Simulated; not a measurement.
**Al2Pt: what the settings do to the optical spectrum**

Settings are changed, step by step, from a base run on Al2Pt. The cell comes from an older database entry, whose edges can differ from later determinations, mostly by under a per cent.

Main program and level: unnamed code; DFT, PBE, plane-wave PAW, default files, scalar-relativistic, independent-particle optical response without local fields.

The database entry behind the starting cell differs from later determinations by our own check (0.1 to 0.3 % short, probably kX units), so it need not match the best structure at ambient conditions.

### 1. Set-up

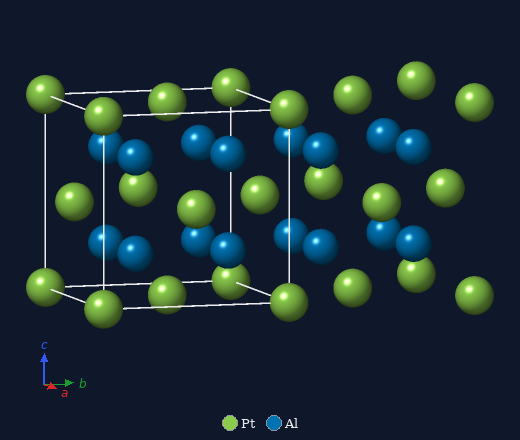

The cell as given, slightly off an axis (platinum green, aluminium blue). 1×2×1 cells are drawn. This picture shows the conventional cell, with its axes. Some periodic images of atoms are drawn too.

Coordinates:

```cif
data_structure
_symmetry_space_group_name_H-M 'P 1'
_symmetry_Int_Tables_number 1
_cell_length_a 4.1790
_cell_length_b 4.1790
_cell_length_c 4.1790
_cell_angle_alpha 60.000
_cell_angle_beta 60.000
_cell_angle_gamma 60.000
_cell_volume 51.61
loop_
_atom_site_label
_atom_site_type_symbol
_atom_site_fract_x
_atom_site_fract_y
_atom_site_fract_z
_atom_site_occupancy
Pt1 Pt 0.00000 0.00000 0.00000 1
Al2 Al 0.75000 0.75000 0.75000 1
Al3 Al 0.25000 0.25000 0.25000 1
```

### 2. Spectrum

The spectrum is a sum over vertical transitions between filled and empty bands at the fixed density, so many empty bands are needed.

Input file input.yaml:

```yaml
crystal:
  lattice:
    - [0.0, 2.955, 2.955]
    - [2.955, 0.0, 2.955]
    - [2.955, 2.955, 0.0]
  atoms:
    - { symbol: Pt, position: [0.0, 0.0, 0.0] }
    - { symbol: Al, position: [0.75, 0.75, 0.75] }
    - { symbol: Al, position: [0.25, 0.25, 0.25] }
kpoints:
  mp_grid: { grid: [9, 9, 9] }
scf:
  occupations: { method: fermi_dirac, width: 0.1 }
hamiltonian:
  xc: pbe
  pseudopotentials: { kind: paw }
output:
  optics:
    e_range: [0, 20]
    de: 0.05
    sigma: 0.15
    drude_damping: 0.03
    nscf_kmesh: { grid: [12, 12, 12] }
    bands: auto
```

On the command line:

```console
> dft run input.yaml --threads 2 --pin off --max-ram 5120MiB --backend cpu --events-out ev --progress --plain --runs-dir out
```

Numbers of over 12 decimals in the logs are rounded to 6 here.

Output:

```text
[...]
Crystal: 3 atoms, lattice volume = 51.606 Å³
Basis set: ecut = 420 eV, 965 PW (Γ)
Bands: 16, of which v1, the nominal top of the filled ones, is band 12 counted from 1 (11 counted from 0)
[...]
Space group: Fm-3m (ITA 225), of the structure as read, at distance tolerance 3.7e-5 Å
k-points: 35 of 729
[...]
SCF 1 converged in 9 iterations: F = -13600.688161 eV  dr2 = 1.59e-12
[...]
SCF converged after 9 iterations
Free energy (F): -13600.688161 eV
[...]
Fermi energy:    11.453603 eV
[...]
(head of the table of spectra)
# intraband_term = drude
# n_periodic_directions = 3
# eps1_interband_at_0(xx yy zz xy xz yz) = 59.080838 59.080838 59.080838 -0.000000 -0.000000 0.000000
# eps1_interband_at_0_completed(xx yy zz) = 59.097949 59.097949 59.097949
# k_sum = mesh_cells
# eps2_relative_error = 0.0038
# drude_weight_relative_error = 0.0016
# eps1_interband_at_0_relative_error = 0.0067
# f_sum_interband_n_eff(xx yy zz) = 18.581827 18.581827 18.581827
# f_sum_interband_n_eff_momentum_only(xx yy zz) = 13.382874 13.382874 13.382874
# fermi_ev = 11.408775
# fermi_mp_grid = 12 12 12
# fermi_mp_shift = 0 0 0
# occupation_method = fermi_dirac
# smearing_width_ev = 1e-1
# drude_damping_ev = 3e-2
# drude_plasma_energy_squared_ev2(xx yy zz xy xz yz) = 63.166442 63.166442 63.166442 -0.000000 -0.000000 0.000000
# drude_plasma_energy_ev(xx yy zz) = 7.947732 7.947732 7.947732
# f_sum_intraband_n_eff(xx yy zz) = 2.364146 2.364146 2.364146
# f_sum_n_eff(xx yy zz) = 20.945973 20.945973 20.945973 of n_electrons = 24.000000
```

Run time: 31 s. Hardware: 2 threads of Intel Xeon Platinum 8259CL at 2.50GHz (Skylake/Cascade Lake), shared host; peak memory 1.1 GiB; 59 s of CPU time.

Read-outs, printed or worked out from the files:

```
main peak of the optical conductivity above 1 eV, first axis : 8.466 eV
Drude plasma energy, first axis                              : 7.948 eV
bands summed                                                 : 61
spectra valid up to                                          : 43.15 eV
program's estimate of the k-sum error in Im epsilon          : 0.38 %
electrons in the f-sum                                       : 20.95
```

The Im ε, any direction has structure finer than the step of the table below, so its rows give means over 1 eV, whole bins alone (the curve runs from 0.3 to 20 eV). Peaks (eV: height): 0.9: 33.1, 4.0: 12.5.

The Im ε, any direction by photon energy; means over each step:

```csv
photon energy (eV),"Im ε, any direction"
1,24.3
2,4.25
3,4.12
4,11.8
5,6.68
6,3.71
7,3.72
8,5.12
9,4.02
10,2.96
11,2.36
12,1.69
13,1.36
14,1.05
15,0.840
16,0.786
17,0.748
18,0.714
19,0.702
```

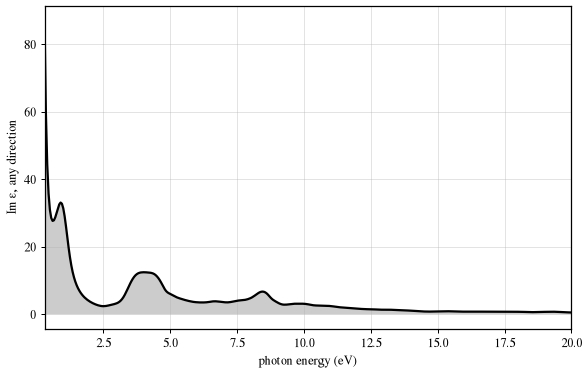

Im ε, any direction, plotted against photon energy.

### 3. One more variant

In this try the input is made faulty on purpose, to show what that does.

input.yaml, as its differences from that of step 2:

```diff
@@ -13,2 +13,3 @@
   occupations: { method: fermi_dirac, width: 0.1 }
+  max_iter: 60
 hamiltonian:
@@ -24 +25,2 @@
     bands: auto
+    NEDOS: true
```

Output:

```text
Error: YAML parse error: error: line 26 column 5: unknown field `NEDOS`, expected one of e_range, de, sigma, scheme, scissors, drude_damping, nscf_kmesh, kdotp_interpolation, bands, direct_gap_floor, off_mesh_gap_check, smearing_carriers
  --> <input>:26:5
   |
24 |     nscf_kmesh: { grid: [12, 12, 12] }
25 |     bands: auto
26 |     NEDOS: true
   |     ^ unknown field `NEDOS`, expected one of e_range, de, sigma, scheme, scissors, drude_damping, nscf_kmesh, kdotp_interpolation, bands, direct_gap_floor, off_mesh_gap_check, smearing_carriers
```

Wall time 0.01 s (2 threads); peak memory 0.09 GiB.

The run ended with an error.

The program's message: “Error: YAML parse error: error: line 26 column 5: unknown field `NEDOS`, expected one of e_range, de, sigma, scheme, scissors, drude_damping, nscf_kmesh, kdotp_interpolation, bands, direct_gap_floor, …”

The change that led to it: output.optics.NEDOS = true.

The cure is to go back to the base run's input.

### 4. Volume, +2 %

How does the response follow a deformation of the cell?

input.yaml, as its differences from that of step 3:

```diff
@@ -2,5 +2,5 @@
   lattice:
-    - [0.0, 2.955, 2.955]
-    - [2.955, 0.0, 2.955]
-    - [2.955, 2.955, 0.0]
+    - [0.0, 2.9745701068, 2.9745701068]
+    - [2.9745701068, 0.0, 2.9745701068]
+    - [2.9745701068, 2.9745701068, 0.0]
   atoms:
@@ -13,3 +13,2 @@
   occupations: { method: fermi_dirac, width: 0.1 }
-  max_iter: 60
 hamiltonian:
@@ -25,2 +24 @@
     bands: auto
-    NEDOS: true
```

Output:

```text
[...]
Crystal: 3 atoms, lattice volume = 52.638 Å³
Basis set: ecut = 420 eV, 965 PW (Γ)
Bands: 16, of which v1, the nominal top of the filled ones, is band 12 counted from 1 (11 counted from 0)
[...]
k-points: 35 of 729
[...]
SCF 1 converged in 9 iterations: F = -13600.695254 eV  dr2 = 1.33e-12
[...]
SCF converged after 9 iterations
Free energy (F): -13600.695254 eV
[...]
Fermi energy:    11.153627 eV
[...]
(head of the table of spectra)
# intraband_term = drude
# n_periodic_directions = 3
[...]
# eps1_interband_at_0_completed(xx yy zz) = 57.910045 57.910045 57.910045
# k_sum = mesh_cells
# eps2_relative_error = 0.0037
# drude_weight_relative_error = 0.0018
# eps1_interband_at_0_relative_error = 0.0070
# f_sum_interband_n_eff(xx yy zz) = 18.489763 18.489763 18.489763
# f_sum_interband_n_eff_momentum_only(xx yy zz) = 13.344482 13.344482 13.344482
# fermi_ev = 11.108240
# fermi_mp_grid = 12 12 12
# fermi_mp_shift = 0 0 0
# occupation_method = fermi_dirac
# smearing_width_ev = 1e-1
# drude_damping_ev = 3e-2
[...]
# drude_plasma_energy_ev(xx yy zz) = 7.871899 7.871899 7.871899
# f_sum_intraband_n_eff(xx yy zz) = 2.365631 2.365631 2.365631
# f_sum_n_eff(xx yy zz) = 20.855394 20.855394 20.855394 of n_electrons = 24.000000
```

Elapsed: 30 s, on 2 threads; peak memory 1.1 GiB; 57 s of CPU time.

Numbers from this step:

| Item | Value |
| --- | --- |
| main peak of the optical conductivity above 1 eV, first axis | 8.320 eV |
| Drude plasma energy, first axis | 7.872 eV |
| spectra valid up to | 42.64 eV |
| program's estimate of the k-sum error in Im epsilon | 0.37 % |
| electrons in the f-sum | 20.86 |

The atoms keep their fractional positions in the strained cell; they aren't relaxed.

The Im ε has structure finer than the step of the table below, so its rows give means over 2 eV, whole bins alone (the curve runs from 0.3 to 20 eV). Peaks (eV: height): base run 0.9: 33.1, 4.0: 12.5; volume, +2 % 0.9: 34.3, 3.9: 12.7.

The runs together. Im ε against photon energy; means over each step:

```csv
photon energy (eV),base run,"volume, +2 %"
2,7.37,7.26
4,9.36,9.54
6,4.06,3.96
8,4.74,4.70
10,2.87,2.76
12,1.74,1.64
14,1.05,0.997
16,0.801,0.779
18,0.709,0.696
```

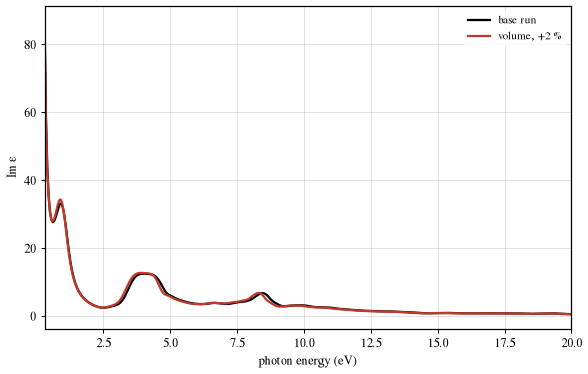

Im ε against photon energy.

The conductivity's main peak above 1 eV goes from 8.47 to 8.32 eV and the Drude plasma energy along the first axis goes from 7.95 to 7.87 eV, at about the same cost.

### 5. Denser mesh, 16×16×16

The spectrum is a sum over the zone, so the mesh is the first thing to converge.

input.yaml, the sections that differ from step 4:

```yaml
crystal:
  lattice:
    - [0.0, 2.955, 2.955]
    - [2.955, 0.0, 2.955]
    - [2.955, 2.955, 0.0]
  atoms:
    - { symbol: Pt, position: [0.0, 0.0, 0.0] }
    - { symbol: Al, position: [0.75, 0.75, 0.75] }
    - { symbol: Al, position: [0.25, 0.25, 0.25] }
output:
  optics:
    e_range: [0, 20]
    de: 0.05
    sigma: 0.15
    drude_damping: 0.03
    nscf_kmesh: { grid: [16, 16, 16] }
    bands: auto
# kpoints, scf, hamiltonian: as in step 4
```

Output:

```text
[...]
Crystal: 3 atoms, lattice volume = 51.606 Å³
Basis set: ecut = 420 eV, 965 PW (Γ)
Bands: 16, of which v1, the nominal top of the filled ones, is band 12 counted from 1 (11 counted from 0)
[...]
k-points: 35 of 729
[...]
SCF 1 converged in 9 iterations: F = -13600.688161 eV  dr2 = 1.59e-12
[...]
SCF converged after 9 iterations
Free energy (F): -13600.688161 eV
[...]
Fermi energy:    11.453603 eV
[...]
(head of the table of spectra)
# intraband_term = drude
# n_periodic_directions = 3
[...]
# eps1_interband_at_0_completed(xx yy zz) = 59.101337 59.101337 59.101337
# k_sum = mesh_cells
# eps2_relative_error = 0.0022
# drude_weight_relative_error = 0.0026
# eps1_interband_at_0_relative_error = 0.0040
# f_sum_interband_n_eff(xx yy zz) = 18.582468 18.582468 18.582468
# f_sum_interband_n_eff_momentum_only(xx yy zz) = 13.378849 13.378849 13.378849
# fermi_ev = 11.408755
# fermi_mp_grid = 16 16 16
# fermi_mp_shift = 0 0 0
# occupation_method = fermi_dirac
# smearing_width_ev = 1e-1
# drude_damping_ev = 3e-2
[...]
# drude_plasma_energy_ev(xx yy zz) = 7.948863 7.948863 7.948863
# f_sum_intraband_n_eff(xx yy zz) = 2.364819 2.364819 2.364819
# f_sum_n_eff(xx yy zz) = 20.947287 20.947287 20.947287 of n_electrons = 24.000000
```

The job ended after 85 s (2 threads; peak memory 1.3 GiB; 2 min of CPU time).

Numbers from this step:

| Item | Value |
| --- | --- |
| main peak of the optical conductivity above 1 eV, first axis | 8.466 eV |
| Drude plasma energy, first axis | 7.949 eV |
| spectra valid up to | 43.14 eV |
| program's estimate of the k-sum error in Im epsilon | 0.22 % |
| electrons in the f-sum | 20.95 |

The Im ε has structure finer than the step of the table below, so its rows give means over 1 eV, whole bins alone (the curve runs from 0.3 to 20 eV). Peaks (eV: height): base run 0.9: 33.1, 4.0: 12.5; denser mesh, 16×16×16 0.9: 33.2, 4.0: 12.5.

The runs together. The Im ε by photon energy; means over each step:

```csv
photon energy (eV),base run,"denser mesh, 16×16×16"
1,24.3,24.3
2,4.25,4.26
3,4.12,4.12
4,11.8,11.8
5,6.68,6.68
6,3.71,3.71
7,3.72,3.72
8,5.12,5.12
9,4.02,4.02
10,2.96,2.96
11,2.36,2.36
12,1.69,1.69
13,1.36,1.36
14,1.05,1.05
15,0.840,0.840
16,0.786,0.786
17,0.748,0.748
18,0.714,0.714
19,0.702,0.702
```

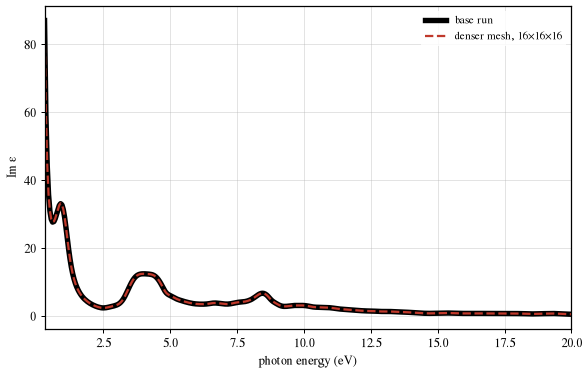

Im ε, plotted against photon energy.

The conductivity's main peak above 1 eV stays at 8.47 eV and the Drude plasma energy along the first axis stays at 7.95 eV, at 2.8 times the base run's time.

### 6. Settings drawn wide

A setting or two is moved away from the usual value to see whether the spectrum cares.

input.yaml, the sections that differ from step 5:

```yaml
kpoints:
  mp_grid: { grid: [4, 4, 4] }
scf:
  occupations: { method: fermi_dirac, width: 0.1 }
  lower_state_search: full
output:
  optics:
    e_range: [0, 20]
    de: 0.05
    sigma: 0.15
    drude_damping: 0.03
    nscf_kmesh: { grid: [12, 12, 12] }
    bands: auto
# crystal, hamiltonian: as in step 5
```

Output:

```text
the run goes by scf.lower_state_search full: where its kind and settings allow, a search for a lower-energy state can add stability tests and further SCF calculations, which can take many times as long as the SCF (see the manual's entry of the key); standard usually adds fewer, off none
[...]
Crystal: 3 atoms, lattice volume = 51.606 Å³
Basis set: ecut = 420 eV, 965 PW (Γ)
Bands: 16, of which v1, the nominal top of the filled ones, is band 12 counted from 1 (11 counted from 0)
Symmetry: 48 space group operations
[...]
k-points: 8 of 64
[...]
SCF iter   1: F=—  HF=-13600.671288 eV  |F-HF|=—  |Δ(HF+E_count)|=         —  Δρ=2.05e-3  dr2=1.02e-3  ethr=1.77e-3  ⟨swp⟩=5.2  Hψ=647  notcnv=0
[...]
SCF iter   7: F=-13600.671766 eV  HF=-13600.671766 eV  |F-HF|=3.64e-12  |Δ(HF+E_count)|=  8.19e-11  Δρ=4.84e-8  dr2=1.24e-12  ethr=1.00e-12  ⟨swp⟩=3.4  Hψ=316  notcnv=0
SCF 1 converged in 7 iterations: F = -13600.671766 eV  dr2 = 1.24e-12
[...]
Symmetry: 1 space group operations
k-points: 36 of 64 (time reversal used)
[...]
iter 1 solved again at ethr=3.05e-8 eV; its pass at ethr=3.10e-3 eV (dr2=7.33e-6 eV) is discarded
SCF iter   1: F=—  HF=-13600.671768 eV  |F-HF|=—  |Δ(HF+E_count)|=         —  Δρ=3.95e-7  dr2=5.88e-11  ethr=3.05e-8  ⟨swp⟩=4.1  Hψ=4732  notcnv=0
eigensolver tolerance schedule: the retry pair's looser diagonalisation over-reported the residual by 124514.25 of it (diagonalisation noise at an unbounded share of the residual, at the tolerance the schedule requests for it); recorded, not acted on — ethr = c·dr2/N_el stays at c = 1.0e-1
[...]
SCF iter   2: F=—  HF=-13600.671766 eV  |F-HF|=—  |Δ(HF+E_count)|=   1.31e-6  Δρ=2.14e-7  dr2=1.82e-11  ethr=1.00e-12  ⟨swp⟩=3.1  Hψ=1299  notcnv=0
[...]
SCF iter   7: F=-13600.671766 eV  HF=-13600.671766 eV  |F-HF|=3.64e-12  |Δ(HF+E_count)|=  3.64e-12  Δρ=4.04e-10  dr2=6.97e-17  ethr=1.00e-12  ⟨swp⟩=1.0  Hψ=1296  notcnv=0
SCF 2 converged in 7 iterations: F = -13600.671766 eV  dr2 = 6.97e-17
an SCF from the run's close, with 47 of the crystal's symmetry operations given up (36 k-points in place of 8), reached no lower state that the run goes on to. This is no proof of a minimum
NSCF: frozen V_eff on 72 k-points
output.optics: what the bands over the 61 summed would add to eps1, eps2 and the energy-loss function is held between a lower and an upper bound (5 Lanczos steps). eps1, eps2 and their loss function (loss_summed_bands) are given on every row as the summed bands alone make them. Along an axis, on a row where the two bounds hold the loss function to about 1 % of the greater of itself and 0.5 % of |1/eps|, its cell (loss_completed) is given, with the completed eps1 and eps2 that it is formed of (a cell that is left empty reads nan in the table and null in the record). The two bounds hold it so along every axis on all 400 rows up to 20.000 eV. [rest of the remark cut]
SCF converged after 7 iterations
Free energy (F): -13600.671766 eV
[...]
Internal energy: -13600.616897 eV  (E = F + TS)
E sigma→0 (E₀):  -13600.644332 eV
Entropy (-TS):   -0.054869 eV (-18.290 meV/atom)
Fermi energy:    11.213149 eV
[...]
--- Band table (eV; the first three rows and the last of 8) ---
  k-point 0: bands = [... 8 lower, 7.7304, 7.7304, 14.3565, 15.2140, 15.2140, 15.2140, 16.8222, 16.8222]
  k-point 1: bands = [... 8 lower, 7.7128, 7.7128, 10.5293, 13.6784, 13.6784, 15.1447, 16.8272, 16.8803]
  k-point 2: bands = [... 8 lower, 7.7208, 7.9568, 7.9568, 12.4154, 12.4154, 15.1617, 16.5584, 16.5584]
  k-point 7: bands = [... 8 lower, 7.6508, 8.1719, 8.6334, 8.6334, 10.5322, 16.5985, 16.5985, 17.5707]
```

Elapsed: 33 s, on 2 threads; peak memory 1.1 GiB; 63 s of CPU time.

In the SCF lines HF is the Harris–Foulkes energy and dr2 the Hartree energy of the density residual, in eV; the loop may stop once dr2 is under the threshold and the program's other checks hold. Hψ counts applications of the Hamiltonian.

The run finished with changed settings (kpoints.mp_grid.grid = [4, 4, 4] and scf.lower_state_search = "full"); it serves as a test.

The conductivity's main peak above 1 eV goes from 8.47 to 8.43 eV and the Drude plasma energy along the first axis hardly moves (7.948 to 7.934 eV), at about the same cost.

The Im ε has structure finer than the step of the table below, so its rows give means over 1 eV, whole bins alone (the curve runs from 0.3 to 20 eV). Peaks (eV: height): sound run 0.9: 33.1, 4.0: 12.5; this run 0.9: 32.7, 4.0: 12.5.

The runs together. The Im ε by photon energy; means over each step:

```csv
photon energy (eV),sound run,this run
1,24.3,24.2
2,4.25,4.25
3,4.12,4.19
4,11.8,11.9
5,6.68,6.64
6,3.71,3.73
7,3.72,3.80
8,5.12,5.29
9,4.02,3.97
10,2.96,2.98
11,2.36,2.35
12,1.69,1.68
13,1.36,1.36
14,1.05,1.03
15,0.840,0.841
16,0.786,0.786
17,0.748,0.748
18,0.714,0.710
19,0.702,0.705
```

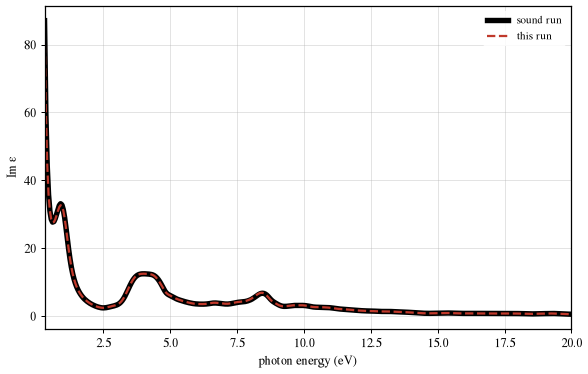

Im ε against photon energy.

### 7. Settings drawn wide

A run with unusual but legal settings.

input.yaml, the sections that differ from step 6:

```yaml
kpoints:
  mp_grid: { grid: [9, 9, 9] }
scf:
  occupations: { method: tetrahedron_uncorrected }
  initial_density: { chi_scale: 0.1 }
hamiltonian:
  xc: pbe
  pseudopotentials: { kind: paw }
  dispersion: d4
# crystal, output: as in step 6
```

Output:

```text
[...]
Crystal: 3 atoms, lattice volume = 51.606 Å³
Basis set: ecut = 420 eV, 965 PW (Γ)
Bands: 16, of which v1, the nominal top of the filled ones, is band 12 counted from 1 (11 counted from 0)
[...]
k-points: 35 of 729
[...]
SCF 1 converged in 11 iterations: F = -13601.844602 eV  dr2 = 1.81e-13
[...]
SCF converged after 11 iterations
Free energy (F): -13601.844602 eV
[...]
Fermi energy:    11.407536 eV
[...]
(head of the table of spectra)
# intraband_term = absent (no smearing gave the fillings)
# f_sum_interband_n_eff(xx yy zz) = 19.177929 19.177929 19.177929
# f_sum_interband_n_eff_momentum_only(xx yy zz) = 13.881104 13.881104 13.881104
# n_electrons = 24.000000
# n_bands = 60
# n_bands_set_by = photon_energy
# valid_up_to_ev = 41.468607
# evaluated_top_ev = 146.050000
# all_electron_strengths = true
# band_completion = not_completed (unsmeared_fillings)
```

Run time: 6.7 s. Hardware: 2 threads; peak memory 0.4 GiB.

### 8. Runs side by side

Missteps, static runs and runs along another axis are left out of this table.

Times are for 2 threads of Intel Xeon Platinum 8259CL at 2.50GHz (Skylake/Cascade Lake), shared host. The runs compared:

```csv
no.,run,"Drude plasma energy, first axis (eV)","main peak of the optical conductivity above 1 eV, first axis (eV)",time,memory (GiB)
1,spectrum,7.948,8.466,31 s,1.1
2,"volume, +2 %",7.872,8.320,30 s,1.1
3,"denser mesh, 16×16×16",7.949,8.466,85 s,1.3
```

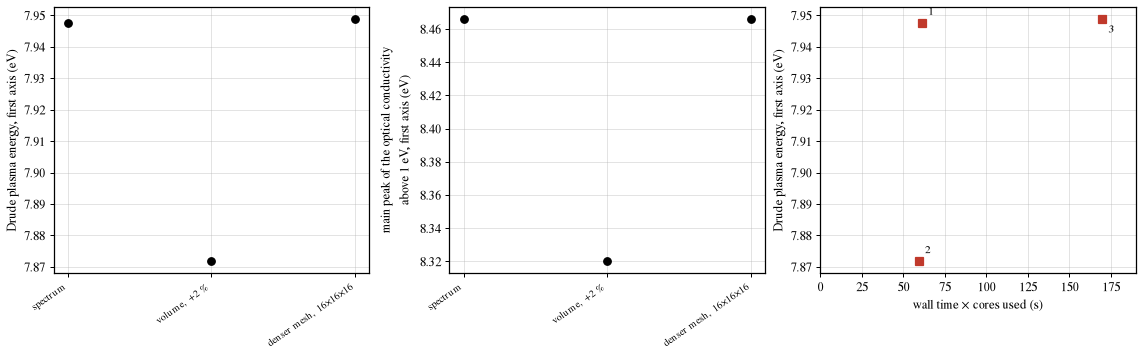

The series as plots; the last panel sets the first result against cost, with the runs numbered as in the table.

### 9. Summary of results

| Property | Result |
| --- | --- |
| main peak of the optical conductivity above 1 eV, first axis | 8.47 eV |
| Drude plasma energy, first axis | 7.95 eV |

**Reading.** The Drude plasma energy along the first axis changes by under 1 % in “volume, +2 %” and “denser mesh, 16×16×16”. Along x the bare Drude plasma energy is 7.9 eV; Re ε first rises through zero at 2.85 eV, far lower, because interband transitions screen the carriers. Im ε is 2.9 there, so the loss peak at that energy is weak. In the base run ε includes the program's bounded estimate of what the bands above those summed add. The carriers' damping of 0.03 eV is typed, not computed; at 0.8 eV the carriers give 12 % of Im ε along the first axis; the rest comes from the sum over bands, which at low energy also holds close bands and the noise of the mesh. Spin-orbit coupling is left out although heavy atoms are present. The Fermi-Dirac width of 0.1 eV acts as an electron temperature of 1200 K in the carriers' term.

[Logs are printed without paths, hosts, clocks, repeated set-up lines and the standing remarks that a program may print on its own settings, such as how far it seeks lower states.]

[Hosts, paths, dates, database ids (printed as entryN), source tags and the programs' standing remarks are cut or masked in the printed files.]
